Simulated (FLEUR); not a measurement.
**Ag: 5 runs along one coordinate**

System: Ag (Fm-3m, 1 atom in the cell).
Method: Kohn-Sham DFT of a periodic cell, revPBE, all-electron, no spin polarisation (FLEUR MaX-R8.1 (later development tree)).

The 5 runs differ only in the geometry, by an even scaling of the cell at fixed fractional positions. The structure derives from an entry of the Crystallography Open Database.

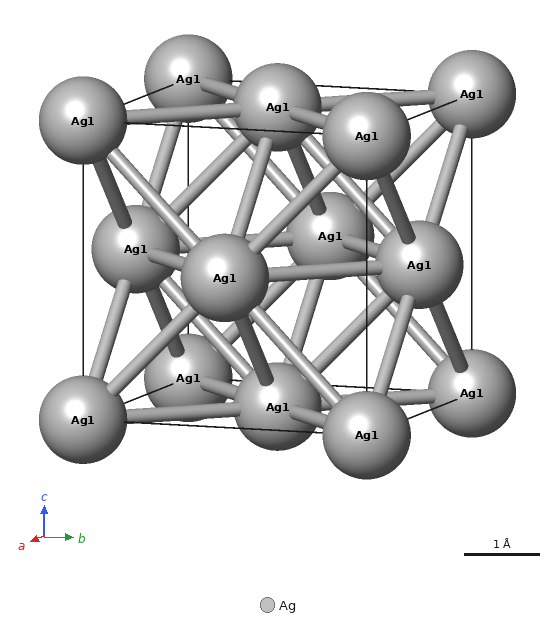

Figure 1. The structure of run 3 (ball-and-stick view of the cell 4 times as large as that of the calculation, set on its symmetry axes, seen slightly off an axis; atoms are numbered from 1 in the order of the input).

### Input of run 3
```
<?xml version="1.0" encoding="UTF-8" standalone="no"?>
<fleurInput fleurInputVersion="0.39">
   <comment>
      Ag                                                                                                  
   </comment>
   <calculationSetup>
      <cutoffs Kmax="4.1" Gmax="12.7" GmaxXC="12.7" numbands="0"/>
      <scfLoop itmax="60" minDistance="0.00001" maxIterBroyd="15" imix="Anderson" alpha="0.05" precondParam="0.0" spinf="2.0" sdNocoIR="T"/>
      <coreElectrons ctail="T" frcor="F" kcrel="0" coretail_lmax="0"/>
      <xcFunctional name="rpbe" relativisticCorrections="F"/>
      <magnetism jspins="1"/>
      <soc l_soc="F" theta="0.0" phi="0.0" spav="F"/>
      <expertModes spex="0" secvar="F"/>
      <geometryOptimization l_f="F" forcealpha="1.0" forcemix="BFGS" epsdisp="0.00001" epsforce="0.00001"/>
      <ldaU l_linMix="F" mixParam="0.05" spinf="1.0"/>
   </calculationSetup>
   <cell>
      <bzIntegration valenceElectrons="19.0" mode="hist" fermiSmearingEnergy="0.00183747">
         <kPointListSelection listName="default-1"/>
         <!-- k-points included here -->
         <xi:include xmlns:xi="http://www.w3.org/2001/XInclude" href="kpts.xml"> </xi:include>
      </bzIntegration>
      <!-- symmetry operations included here -->
      <xi:include xmlns:xi="http://www.w3.org/2001/XInclude" href="sym.xml"> </xi:include>
      <bulkLattice scale="1.0000000000">
         <bravaisMatrix>
            <row-1>    0.0000000000000000     3.8602380410266495     3.8602380410266495</row-1>
            <row-2>    3.8602380410266495     0.0000000000000000     3.8602380410266495</row-2>
            <row-3>    3.8602380410266495     3.8602380410266495     0.0000000000000000</row-3>
         </bravaisMatrix>
      </bulkLattice>
   </cell>
   <atomSpecies>
      <species name="Silver (Ag)" element="Ag" atomicNumber="47">
         <mtSphere radius="2.48" gridPoints="837" logIncrement="0.015"/>
         <atomicCutoffs lmax="10" lnonsphr="8"/>
         <electronConfig flipSpins="F">
            <coreConfig>(1s1/2) (2s1/2) (2p1/2) (2p3/2) (3s1/2) (3p1/2) (3p3/2) (3d3/2) (3d5/2)</coreConfig>
            <valenceConfig>(4s1/2) (4p1/2) (4p3/2) (5s1/2) (4d3/2) (4d5/2)</valenceConfig>
            <stateOccupation state="(5s1/2)" spinUp="0.500000" spinDown="0.500000"/>
         </electronConfig>
         <energyParameters s="5" p="5" d="4" f="4"/>
         <lo type="SCLO" l="0" n="4" eDeriv="0"/>
         <lo type="SCLO" l="1" n="4" eDeriv="0"/>
         <lo type="SCLO" l="1" n="4" eDeriv="1"/>
         <lo type="SCLO" l="2" n="4" eDeriv="2"/>
         <lo type="SCLO" l="3" n="4" eDeriv="2"/>
      </species>
   </atomSpecies>
   <atomGroups>
      <atomGroup species="Silver (Ag)">
         <relPos label="                   1">.0000000000 .0000000000 .0000000000</relPos>
         <force calculate="T" relaxXYZ="TTT"/>
      </atomGroup>
   </atomGroups>
   <output dos="F" band="F" slice="F">
      <checks vchk="F" cdinf="F"/>
      <bandDOS minEnergy="-.5*Htr" maxEnergy="0.5*Htr" sigma="0.015" storeEVData="T"/>
      <vacuumDOS vacdos="F" integ="F" star="F" nstars="0" locx1="0.0" locy1="0.0" locx2="0.0" locy2="0.0" nstm="0" tworkf="0.0"/>
      <unfoldingBand unfoldBand="F" supercellX="1" supercellY="1" supercellZ="1"/>
      <plotting iplot="0" polar="F">
         <plot TwoD="T" vec1="  1.0  0.0  0.0" vec2="  0.0  1.0  0.0" vec3="  0.0  0.0  1.0" zero="  0.0  0.0  0.0" file="plot"/>
      </plotting>
      <chargeDensitySlicing numkpt="0" minEigenval="0.0" maxEigenval="0.0" nnne="0" pallst="F"/>
      <specialOutput eonly="F"/>
      <moessbauerParams electricFieldGradient="T" isomerShift="T" coreHyperfine="T" valenceHyperfine="T"/>
      <magneticCircularDichroism mcd="F" energyLo="-10.0" energyUp="0.0"/>
   </output>
  <!-- We include the file relax.xml here to enable relaxations (see documentation) -->
  <xi:include xmlns:xi="http://www.w3.org/2001/XInclude" href="relax.xml"> <xi:fallback/> </xi:include>
</fleurInput>
```

Command:
```bash
inpgen -f crystal.txt -profile fastHighL; fleur_MPI
```

Run 4 has the same physical settings and fractional positions; its lattice vectors (Å) are:
```
   0.000000    2.069631    2.069631
   2.069631    0.000000    2.069631
   2.069631    2.069631    0.000000
```

### Results, with one run withheld

```csv
run,volume per atom (Å³),"free energy per atom, from the lowest run given (meV)"
1,16.025,99.82
2,16.366,69.04
3,17.048,26.73
4,17.730,?
5,18.071,0.00
```

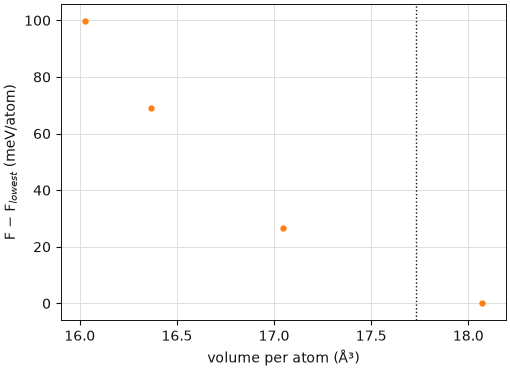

Figure 2. Free energy per atom of the runs given; the dotted line marks run 4.

Fit the runs given and predict run 4.

A quadratic polynomial in V^(−2/3) (the Birch–Murnaghan form), fitted to the 4 runs given, misses them by at most 0.24 meV per atom. With x = V^(−2/3) − 0.15216 Å⁻², it reads F = 36.791 + 9239.1 x + 5.6819e+05 x² (meV per atom). At run 4 it gives 4.49 meV per atom, and the run itself gives 4.84. The fit has no minimum inside this range.

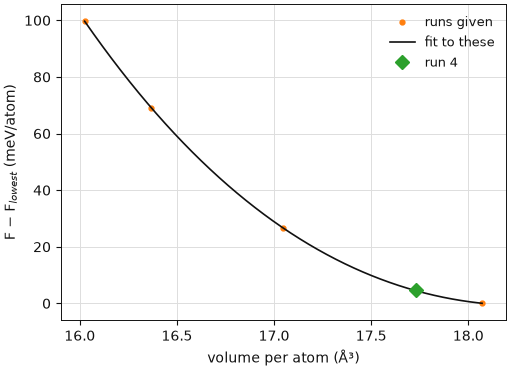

Figure 3. The fit and the withheld run.

### Output (run 4)
```
Welcome to FLEUR        (www.flapw.de)
      MaX-Release 8.1          (www.max-centre.eu)

 ========== k-point set info ==========
 Selected k-point list: default-1
 k-point list type: mesh
 11 x 11 x 11
 Number of k points: 56

 ------------Calculation Setup---------------------------
 Number of MPI-tasks      :            1
 Number of PE/node        :            1
 Number of OMP-threads    :            1
 Most efficient MPI parallelization for:
           1           2           4           7           8          14          28          56
 Additional eigenvalue parallelization possible
 Number of basis functions:          185
 Approximate size of matrices (H+S) per k-point:         0.001 GB
 --------------------------------------------------------

 Iteration:     1   Distance:      10.23265746 me/bohr^3

 Iteration:     2   Distance:       8.75127796 me/bohr^3

 Iteration:     3   Distance:       3.48946259 me/bohr^3

 Iteration:     4   Distance:       1.30649462 me/bohr^3

 Iteration:     5   Distance:       1.08693210 me/bohr^3

 Iteration:     6   Distance:       0.22037036 me/bohr^3

 Iteration:     7   Distance:       0.08387664 me/bohr^3

 Iteration:     8   Distance:       0.00687616 me/bohr^3

 Iteration:     9   Distance:       0.00777657 me/bohr^3

 Iteration:    10   Distance:       0.00075100 me/bohr^3

 Iteration:    11   Distance:       0.00003519 me/bohr^3

 Iteration:    12   Distance:       0.00003474 me/bohr^3

 Iteration:    13   Distance:       0.00000108 me/bohr^3

 ********************************************************************
 Run finished successfully
 Stop message:
   all done
 ********************************************************************
```

Time and hardware: 5 timed runs behind this (revPBE equation of state) took 11 to 12 s of wall time each (median 11 s), on one thread of Arm Neoverse V1. The hosts were shared with other jobs.
